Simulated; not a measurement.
Ta3Au4N3: geometry relaxation (part 1 of 3)

Ta3Au4N3 (interface cell, 10 atoms in the cell), computed with DFT PBEsol, scalar-relativistic, plane waves, PAW, no spin polarisation.

The structure derives from an entry of the Crystallography Open Database. It belongs to a series of runs on one base structure; here: film shifted by (0.5, 0.5) in the plane.

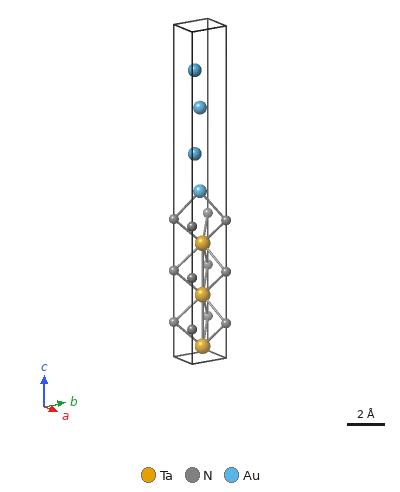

Figure 1. The starting structure (ball-and-stick view of the cell of the calculation, seen slightly off an axis). An atom can appear more than once, as a periodic image.

## Summary

| quantity | value |
| --- | --- |
| outcome | converged |
| electrons treated | 130 |
| free energy | −82588.9258 eV |
| Fermi energy | 19.780 eV |
| gap on the k-point mesh | none (metallic) |
| final volume | 134.26 Å³ |
| largest force (length of the vector) at the end | 0.004 eV/Å |
| hardware | 4 threads of Intel Xeon (Granite Rapids), 32 GiB of memory available, shared host |
| wall time | 3.5 min (CPU time 13 min) |
| peak memory | 1 GiB |

Spin–orbit coupling is left out, which matters for Au and Ta.

## The input
```yaml
crystal:
  lattice:
    - [2.9239890447, 0.0, 0.0]
    - [-1.4619945224, 2.5322487931, 0.0]
    - [0.0, 0.0, 18.5192464743]
  atoms:
    - { symbol: Ta, position: [0.3333333333, 0.6666666667, 0.0269989387] }
    - { symbol: "N", position: [0.0, 0.0, 0.1045055383] }
    - { symbol: Ta, position: [0.3333333333, 0.6666666667, 0.1820121379] }
    - { symbol: "N", position: [0.0, 0.0, 0.2595187375] }
    - { symbol: Ta, position: [0.3333333333, 0.6666666667, 0.3370253371] }
    - { symbol: "N", position: [0.0, 0.0, 0.4145319367] }
    - { symbol: Au, position: [0.5, 0.5, 0.5003885617] }
    - { symbol: Au, position: [0.8333333333, 0.1666666667, 0.6262473068] }
    - { symbol: Au, position: [0.5, 0.5, 0.752106052] }
    - { symbol: Au, position: [0.8333333333, 0.1666666667, 0.8779647972] }
basis:
  ecutwfc: 420
kpoints:
  mp_grid: { grid: [12, 12, 2] }
hamiltonian:
  xc: pbesol
scf:
  occupations: { method: gaussian, width: 0.1 }
output:
  forces: true
  stress: true
  eigenvalues: true
  populations: true
  write_density: true
  write_potential: true
  elf: true
  volumetric_format: npy
relax:
  adjacent_minimum: "off"
  f_tol: 0.02
  max_steps: 70
  cell: { fix: [a, b, gamma, alpha, beta], stress_tol: 0.15 }
```

Run as:
```bash
dft run input.yaml --threads 4 --pin off --max-ram 10240MiB --backend cpu --events-out ev --progress --plain --runs-dir out
```

## The program's output
```
Engine: dft, x86_64-unknown-linux-gnu
Pseudopotentials: kind: paw
Pseudopotential: Ta, paw, valence charge 13, recommended cutoff 420 eV (normal), Ta.paw
Pseudopotential: N, paw, valence charge 5, recommended cutoff 420 eV (normal), N.paw
Pseudopotential: Au, paw, valence charge 19, recommended cutoff 420 eV (normal), Au.paw
Functional definition: PBEsol
  exchange = pbesol_x
  correlation = pbesol_c
Crystal: 10 atoms, lattice volume = 137.121 Å³
Basis set: ecut = 420 eV, 2677 PW (Γ), exchange–correlation on 40×40×250 points (8 copies of the dense FFT grid, shifted against one another)
Bands: 78, of which v1, the nominal top of the filled ones, is band 65 counted from 1 (64 counted from 0)
Symmetry: 2 space group operations
Space group: Cm (ITA 8), of the structure as read, at distance tolerance 5.2e-5 Å
k-points: 86 of 288 (time reversal used)
Non-local potential: Ta, projectors of the file, l = 0: 3, l = 1: 2, l = 2: 2, l = 3: 1
Non-local potential: N, projectors of the file, l = 0: 2, l = 1: 2, l = 2: 1
Non-local potential: Au, projectors of the file, l = 0: 3, l = 1: 2, l = 2: 2, l = 3: 1
PAW form: soft (Blöchl's): semilocal exchange-correlation on the pseudo side does not see the compensation charge
PAW frozen core: Ta, regenerated for the run's functional, and the local potential with it (the file was generated under x = pbe(κ = 0.804, μ = 0.2195149727645171), c = pbe(β = 0.06672455060314922))
PAW frozen core: N, regenerated for the run's functional, and the local potential with it (the file was generated under x = pbe(κ = 0.804, μ = 0.2195149727645171), c = pbe(β = 0.06672455060314922))
PAW frozen core: Au, regenerated for the run's functional, and the local potential with it (the file was generated under x = pbe(κ = 0.804, μ = 0.2195149727645171), c = pbe(β = 0.06672455060314922))
PAW one-centre angular grid: Ta, 590 points (default); XC on 64 Gauss nodes
PAW one-centre angular grid: N, 110 points (default); XC on 64 Gauss nodes
PAW one-centre angular grid: Au, 590 points (default); XC on 64 Gauss nodes
Initial density: superposition of atomic densities (neutral atoms: chi_scale 0, normalization atom), corrected by the library's trained network
Initial wavefunctions: pseudopotential atomic-orbital guess
Functional: x = pbesol(κ = 0.804, μ = 0.12345679012345678), c = pbesol(β = 0.046)
SCF iter   1: F=—  HF=-82587.675599 eV  |F-HF|=—  |Δ(HF+E_count)|=         —  Δρ=1.72e-2  dr2=2.76e0  ethr=1.77e-3  ⟨swp⟩=5.1  Hψ=22616  notcnv=0  defer=115
preconditioner: auto → Kerker (q_TF=auto, 2.704 Å⁻¹)  [metal: Δε(μ)=0.007 eV  Ē_g=8.316 eV  σ=0.100 eV  W_gap=0.04  n_scr=56 (ndim 8)  ℏωp=27.3 eV  f_vac=0.000  D(μ)=4.28/eV (n_scr^D=14)]
SCF iter   2: F=—  HF=-82587.571284 eV  |F-HF|=—  |Δ(HF+E_count)|=   1.04e-1  Δρ=8.86e-3  dr2=1.39e0  ethr=1.77e-3  ⟨swp⟩=1.0  Hψ=7740  notcnv=0  defer=115
SCF iter   3: F=—  HF=-82587.521464 eV  |F-HF|=—  |Δ(HF+E_count)|=   4.98e-2  Δρ=3.16e-3  dr2=1.42e-1  ethr=1.07e-3  ⟨swp⟩=2.0  Hψ=6634  notcnv=0  defer=116
SCF iter   4: F=—  HF=-82587.517302 eV  |F-HF|=—  |Δ(HF+E_count)|=   4.16e-3  Δρ=1.01e-3  dr2=4.37e-2  ethr=1.09e-4  ⟨swp⟩=1.1  Hψ=6549  notcnv=0  defer=230
SCF iter   5: F=—  HF=-82587.515577 eV  |F-HF|=—  |Δ(HF+E_count)|=   1.72e-3  Δρ=6.27e-4  dr2=1.26e-2  ethr=3.36e-5  ⟨swp⟩=1.0  Hψ=6136  notcnv=0  defer=230
SCF iter   6: F=—  HF=-82587.515009 eV  |F-HF|=—  |Δ(HF+E_count)|=   5.68e-4  Δρ=1.90e-4  dr2=1.50e-3  ethr=9.71e-6  ⟨swp⟩=1.2  Hψ=6419  notcnv=0  defer=300
SCF iter   7: F=—  HF=-82587.514941 eV  |F-HF|=—  |Δ(HF+E_count)|=   6.83e-5  Δρ=8.71e-5  dr2=1.42e-4  ethr=1.15e-6  ⟨swp⟩=1.2  Hψ=6704  notcnv=0  defer=447
SCF iter   8: F=—  HF=-82587.514932 eV  |F-HF|=—  |Δ(HF+E_count)|=   9.44e-6  Δρ=2.59e-5  dr2=6.35e-6  ethr=1.09e-7  ⟨swp⟩=1.9  Hψ=7561  notcnv=0  defer=467
SCF iter   9: F=—  HF=-82587.514920 eV  |F-HF|=—  |Δ(HF+E_count)|=   1.19e-5  Δρ=9.17e-6  dr2=5.19e-7  ethr=4.88e-9  ⟨swp⟩=2.0  Hψ=9314  notcnv=0  defer=554
SCF iter  10: F=-82587.514920 eV  HF=-82587.514920 eV  |F-HF|=5.80e-8  |Δ(HF+E_count)|=   4.98e-8  Δρ=2.72e-6  dr2=6.34e-8  ethr=7.69e-11  ⟨swp⟩=14.5  Hψ=45236  notcnv=0
SCF 1 converged in 10 iterations: F = -82587.514920 eV  dr2 = 6.34e-8
  greatest PAW one-centre occupation: 1.001 electrons in one spin orbital (limit 2), on the Au atom at site 9 (counted from 0), in its partial waves of l = 0
relax step   1: F+E_penalty+E_count = -82587.51491956 eV  Δ(F+E_penalty+E_count) = +0.000e0 eV  max|allowed force component| = 4.188e0 eV/Å  Δτ_max = 0.0000 Å  P = -2.809 GPa  Ω = 137.121 Å³  fix = [a, b, alpha, beta, gamma]  reactions: a -0.613, b -0.613 GPa; alpha -0.106, beta +0.106, gamma -0.312 GPa/rad  (10 SCF iters, dr2 threshold 1.00e-7 eV, accepted)
Crystal: 10 atoms, lattice volume = 133.301 Å³
Basis set: ecut = 420 eV, 2581 PW (Γ), exchange–correlation on 40×40×250 points (8 copies of the dense FFT grid, shifted against one another)
Initial density: handed on by an earlier stage of this run
Initial wavefunctions: those handed on with the density
iter 1 solved again at ethr=2.53e-3 eV; its pass at ethr=3.10e-3 eV (dr2=3.29e0 eV) is discarded
SCF iter   1: F=—  HF=-82588.595620 eV  |F-HF|=—  |Δ(HF+E_count)|=         —  Δρ=2.06e-2  dr2=3.32e0  ethr=2.53e-3  ⟨swp⟩=1.9  Hψ=30759  notcnv=0  defer=1
preconditioner: auto → Kerker (q_TF=auto, 2.717 Å⁻¹)  [metal: Δε(μ)=0.007 eV  Ē_g=8.765 eV  σ=0.100 eV  W_gap=0.04  n_scr=56 (ndim 8)  ℏωp=27.7 eV  f_vac=0.000  D(μ)=6.13/eV (n_scr^D=70)]
SCF iter   2: F=—  HF=-82588.465824 eV  |F-HF|=—  |Δ(HF+E_count)|=   1.30e-1  Δρ=1.10e-2  dr2=1.62e0  ethr=2.53e-3  ⟨swp⟩=1.0  Hψ=6708  notcnv=0
SCF iter   3: F=—  HF=-82588.379409 eV  |F-HF|=—  |Δ(HF+E_count)|=   8.64e-2  Δρ=2.57e-3  dr2=3.09e-1  ethr=1.24e-3  ⟨swp⟩=2.5  Hψ=8103  notcnv=0  defer=7
SCF iter   4: F=—  HF=-82588.365802 eV  |F-HF|=—  |Δ(HF+E_count)|=   1.36e-2  Δρ=1.58e-3  dr2=3.89e-2  ethr=2.37e-4  ⟨swp⟩=1.0  Hψ=7612  notcnv=0  defer=36
SCF iter   5: F=—  HF=-82588.363507 eV  |F-HF|=—  |Δ(HF+E_count)|=   2.30e-3  Δρ=4.21e-4  dr2=2.88e-3  ethr=2.99e-5  ⟨swp⟩=1.4  Hψ=6301  notcnv=0  defer=40
SCF iter   6: F=—  HF=-82588.363381 eV  |F-HF|=—  |Δ(HF+E_count)|=   1.26e-4  Δρ=1.43e-4  dr2=2.88e-4  ethr=2.22e-6  ⟨swp⟩=1.1  Hψ=6183  notcnv=0  defer=41
SCF iter   7: F=—  HF=-82588.363328 eV  |F-HF|=—  |Δ(HF+E_count)|=   5.27e-5  Δρ=6.19e-5  dr2=6.18e-5  ethr=2.22e-7  ⟨swp⟩=1.8  Hψ=6552  notcnv=0  defer=44
SCF iter   8: F=—  HF=-82588.363326 eV  |F-HF|=—  |Δ(HF+E_count)|=   2.62e-6  Δρ=2.31e-5  dr2=1.24e-5  ethr=4.75e-8  ⟨swp⟩=1.5  Hψ=6341  notcnv=0  defer=45
SCF iter   9: F=—  HF=-82588.363325 eV  |F-HF|=—  |Δ(HF+E_count)|=   5.85e-7  Δρ=1.16e-5  dr2=1.42e-6  ethr=9.56e-9  ⟨swp⟩=1.3  Hψ=6210  notcnv=0  defer=45
SCF iter  10: F=-82588.363325 eV  HF=-82588.363325 eV  |F-HF|=8.90e-8  |Δ(HF+E_count)|=   1.01e-7  Δρ=3.78e-6  dr2=9.61e-8  ethr=7.69e-10  ⟨swp⟩=16.1  Hψ=49425  notcnv=0
SCF 2 converged in 10 iterations: F = -82588.363325 eV  dr2 = 9.61e-8
[... from here on the iterations of each SCF are left out, up to the last one ...]
relax step   2: F+E_penalty+E_count = -82588.36332479 eV  Δ(F+E_penalty+E_count) = -8.484e-1 eV  max|allowed force component| = 1.151e0 eV/Å  Δτ_max = 0.1948 Å  P = +3.398 GPa  Ω = 133.301 Å³  energy of the carried Pulay correction = +5.981e-3 eV  fix = [a, b, alpha, beta, gamma]  reactions: a +4.207, b +4.207 GPa; alpha -0.915, beta +0.915, gamma -3.770 GPa/rad  (10 SCF iters, dr2 threshold 1.00e-6 eV, accepted)
Crystal: 10 atoms, lattice volume = 133.616 Å³
preconditioner: auto → Kerker (q_TF=auto, 2.716 Å⁻¹)  [metal: Δε(μ)=0.051 eV  Ē_g=8.704 eV  σ=0.100 eV  W_gap=0.28  n_scr=56 (ndim 8)  ℏωp=27.6 eV  f_vac=0.000  D(μ)=4.42/eV (n_scr^D=14)]
SCF 3 converged in 10 iterations: F = -82588.654925 eV  dr2 = 2.75e-7
relax step   3: F+E_penalty+E_count = -82588.65492465 eV  Δ(F+E_penalty+E_count) = -2.916e-1 eV  max|allowed force component| = 4.487e-1 eV/Å  Δτ_max = 0.1967 Å  P = +3.615 GPa  Ω = 133.616 Å³  energy of the carried Pulay correction = +5.481e-3 eV  fix = [a, b, alpha, beta, gamma]  reactions: a +4.085, b +4.085 GPa; alpha -2.008, beta +2.008, gamma -3.208 GPa/rad  (10 SCF iters, dr2 threshold 1.00e-6 eV, accepted)
Crystal: 10 atoms, lattice volume = 134.564 Å³
preconditioner: auto → Kerker (q_TF=auto, 2.713 Å⁻¹)  [metal: Δε(μ)=0.016 eV  Ē_g=8.726 eV  σ=0.100 eV  W_gap=0.09  n_scr=56 (ndim 8)  ℏωp=27.5 eV  f_vac=0.000  D(μ)=5.24/eV (n_scr^D=44)]
SCF 4 converged in 9 iterations: F = -82588.789796 eV  dr2 = 1.63e-7
relax step   4: F+E_penalty+E_count = -82588.78979593 eV  Δ(F+E_penalty+E_count) = -1.349e-1 eV  max|allowed force component| = 2.967e-1 eV/Å  Δτ_max = 0.1952 Å  P = +1.954 GPa  Ω = 134.564 Å³  energy of the carried Pulay correction = +3.984e-3 eV  fix = [a, b, alpha, beta, gamma]  reactions: a +3.229, b +3.229 GPa; alpha -2.382, beta +2.382, gamma -2.150 GPa/rad  (9 SCF iters, dr2 threshold 1.00e-6 eV, accepted)
Crystal: 10 atoms, lattice volume = 134.552 Å³
preconditioner: auto → Kerker (q_TF=auto, 2.713 Å⁻¹)  [metal: Δε(μ)=0.013 eV  Ē_g=8.649 eV  σ=0.100 eV  W_gap=0.07  n_scr=56 (ndim 8)  ℏωp=27.5 eV  f_vac=0.000  D(μ)=4.55/eV (n_scr^D=14)]
SCF 5 converged in 9 iterations: F = -82588.872912 eV  dr2 = 2.54e-7
relax step   5: F+E_penalty+E_count = -82588.87291235 eV  Δ(F+E_penalty+E_count) = -8.312e-2 eV  max|allowed force component| = 9.942e-2 eV/Å  Δτ_max = 0.2000 Å  P = +2.208 GPa  Ω = 134.552 Å³  energy of the carried Pulay correction = +4.003e-3 eV  fix = [a, b, alpha, beta, gamma]  reactions: a +3.402, b +3.402 GPa; alpha -1.473, beta +1.473, gamma -1.928 GPa/rad  (9 SCF iters, dr2 threshold 1.00e-6 eV, accepted)
Crystal: 10 atoms, lattice volume = 134.522 Å³
preconditioner: auto → Kerker (q_TF=auto, 2.713 Å⁻¹)  [metal: Δε(μ)=0.005 eV  Ē_g=8.640 eV  σ=0.100 eV  W_gap=0.03  n_scr=56 (ndim 8)  ℏωp=27.5 eV  f_vac=0.000  D(μ)=4.40/eV (n_scr^D=14)]
SCF 6 converged in 8 iterations: F = -82588.892690 eV  dr2 = 8.04e-8
relax step   6: F+E_penalty+E_count = -82588.89268986 eV  Δ(F+E_penalty+E_count) = -1.978e-2 eV  max|allowed force component| = 9.475e-2 eV/Å  Δτ_max = 0.1995 Å  P = +2.368 GPa  Ω = 134.522 Å³  energy of the carried Pulay correction = +4.050e-3 eV  fix = [a, b, alpha, beta, gamma]  reactions: a +3.478, b +3.478 GPa; alpha -0.469, beta +0.469, gamma -1.685 GPa/rad  (8 SCF iters, dr2 threshold 6.18e-7 eV, accepted)
Crystal: 10 atoms, lattice volume = 134.328 Å³
preconditioner: auto → Kerker (q_TF=auto, 2.713 Å⁻¹)  [metal: Δε(μ)=0.005 eV  Ē_g=8.638 eV  σ=0.100 eV  W_gap=0.03  n_scr=56 (ndim 8)  ℏωp=27.6 eV  f_vac=0.000  D(μ)=4.41/eV (n_scr^D=14)]
SCF 7 converged in 8 iterations: F = -82588.914516 eV  dr2 = 4.72e-7
relax step   7: F+E_penalty+E_count = -82588.91451625 eV  Δ(F+E_penalty+E_count) = -2.183e-2 eV  max|allowed force component| = 8.747e-2 eV/Å  Δτ_max = 0.2000 Å  P = +2.438 GPa  Ω = 134.328 Å³  energy of the carried Pulay correction = +4.356e-3 eV  fix = [a, b, alpha, beta, gamma]  reactions: a +3.665, b +3.665 GPa; alpha -0.045, beta +0.045, gamma -1.867 GPa/rad  (8 SCF iters, dr2 threshold 5.61e-7 eV, accepted)
Crystal: 10 atoms, lattice volume = 133.962 Å³
preconditioner: auto → Kerker (q_TF=auto, 2.715 Å⁻¹)  [metal: Δε(μ)=0.008 eV  Ē_g=8.642 eV  σ=0.100 eV  W_gap=0.04  n_scr=56 (ndim 8)  ℏωp=27.6 eV  f_vac=0.000  D(μ)=4.25/eV (n_scr^D=12)]
SCF 8 converged in 9 iterations: F = -82588.925418 eV  dr2 = 1.18e-7
relax step   8: F+E_penalty+E_count = -82588.92541782 eV  Δ(F+E_penalty+E_count) = -1.090e-2 eV  max|allowed force component| = 1.018e-1 eV/Å  Δτ_max = 0.1936 Å  P = +2.896 GPa  Ω = 133.962 Å³  energy of the carried Pulay correction = +4.934e-3 eV  fix = [a, b, alpha, beta, gamma]  reactions: a +4.162, b +4.162 GPa; alpha +0.274, beta -0.274, gamma -2.309 GPa/rad  (9 SCF iters, dr2 threshold 4.78e-7 eV, accepted)
Crystal: 10 atoms, lattice volume = 134.183 Å³
eigensolver tolerance schedule calibrated: the retry pair's looser diagonalisation under-reported the residual by θ = 0.15 (0.14/decade); ethr = c·dr2/N_el runs at the constant in force after the calibration composes with the one it found (an armed cap, an earlier calibration), c = 5.2e-2
preconditioner: auto → Kerker (q_TF=auto, 2.714 Å⁻¹)  [metal: Δε(μ)=0.005 eV  Ē_g=8.697 eV  σ=0.100 eV  W_gap=0.03  n_scr=56 (ndim 8)  ℏωp=27.6 eV  f_vac=0.000  D(μ)=3.89/eV (n_scr^D=12)]
SCF 9 converged in 9 iterations: F = -82588.902178 eV  dr2 = 5.85e-7
relax step   9: F+E_penalty+E_count = -82588.90217824 eV  Δ(F+E_penalty+E_count) = +2.324e-2 eV  max|allowed force component| = 5.864e-1 eV/Å  Δτ_max = 0.0999 Å  P = +2.871 GPa  Ω = 134.183 Å³  energy of the carried Pulay correction = +4.586e-3 eV  fix = [a, b, alpha, beta, gamma]  (9 SCF iters, dr2 threshold 6.48e-7 eV, rejected (line search))
Crystal: 10 atoms, lattice volume = 134.168 Å³
preconditioner: auto → Kerker (q_TF=auto, 2.714 Å⁻¹)  [metal: Δε(μ)=0.001 eV  Ē_g=8.647 eV  σ=0.100 eV  W_gap=0.01  n_scr=56 (ndim 8)  ℏωp=27.6 eV  f_vac=0.000  D(μ)=4.24/eV (n_scr^D=12)]
SCF 10 converged in 12 iterations: F = -82588.928814 eV  dr2 = 2.65e-10
relax step  10: F+E_penalty+E_count = -82588.92881384 eV  Δ(F+E_penalty+E_count) = -3.396e-3 eV  max|allowed force component| = 8.487e-2 eV/Å  Δτ_max = 0.0500 Å  P = +2.716 GPa  Ω = 134.168 Å³  energy of the carried Pulay correction = +4.609e-3 eV  fix = [a, b, alpha, beta, gamma]  reactions: a +4.029, b +4.029 GPa; alpha +0.398, beta -0.398, gamma -2.354 GPa/rad  (12 SCF iters, accepted)
Crystal: 10 atoms, lattice volume = 134.236 Å³
preconditioner: auto → Kerker (q_TF=auto, 2.714 Å⁻¹)  [metal: Δε(μ)=0.029 eV  Ē_g=8.677 eV  σ=0.100 eV  W_gap=0.16  n_scr=56 (ndim 8)  ℏωp=27.6 eV  f_vac=0.000  D(μ)=3.97/eV (n_scr^D=12)]
SCF 11 converged in 8 iterations: F = -82588.929270 eV  dr2 = 1.45e-7
relax step  11: F+E_penalty+E_count = -82588.92926998 eV  Δ(F+E_penalty+E_count) = -4.561e-4 eV  max|allowed force component| = 1.251e-1 eV/Å  Δτ_max = 0.0335 Å  P = +2.841 GPa  Ω = 134.236 Å³  energy of the carried Pulay correction = +4.502e-3 eV  fix = [a, b, alpha, beta, gamma]  reactions: a +4.177, b +4.177 GPa; alpha +0.450, beta -0.450, gamma -2.543 GPa/rad  (8 SCF iters, dr2 threshold 4.50e-7 eV, accepted)
Crystal: 10 atoms, lattice volume = 134.313 Å³
preconditioner: auto → Kerker (q_TF=auto, 2.713 Å⁻¹)  [metal: Δε(μ)=0.033 eV  Ē_g=8.653 eV  σ=0.100 eV  W_gap=0.19  n_scr=56 (ndim 8)  ℏωp=27.6 eV  f_vac=0.000  D(μ)=3.96/eV (n_scr^D=12)]
SCF 12 converged in 6 iterations: F = -82588.929376 eV  dr2 = 6.13e-8
```
